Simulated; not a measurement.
# RaF₂: zone-centre modes as displacements

RaF₂ (space group Fm3̄m, No. 225). The arrows show how the atoms move in one of the vibrations at the zone centre; half a period later all arrows turn round. Modes computed with PBEsol by linear response (a plane-wave cutoff of 540 eV and 6 × 6 × 6 k-points).

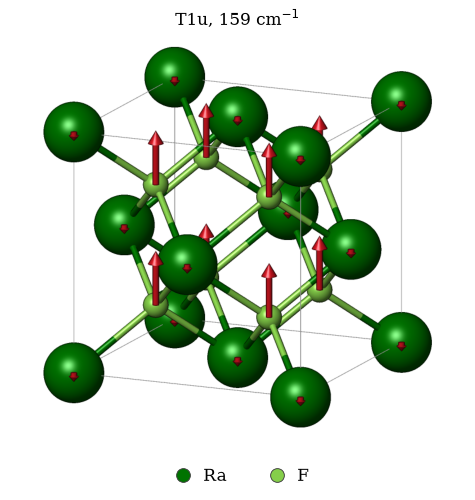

The T1u mode at 159 cm⁻¹ is threefold, so the motion can also point elsewhere; in it F has 86 % of the kinetic energy. The electric field that a polar vibration sets up near the zone centre splits off a longitudinal mode at a higher frequency, which isn't drawn here.

Cost of the run (DFPT phonons, PBEsol, RaF2, 3 atoms, k-mesh 6×6×6, cutoff 540 eV): 4 s of wall time on 1 × NVIDIA GB200 with 16 threads of Arm Neoverse V2, shared host.
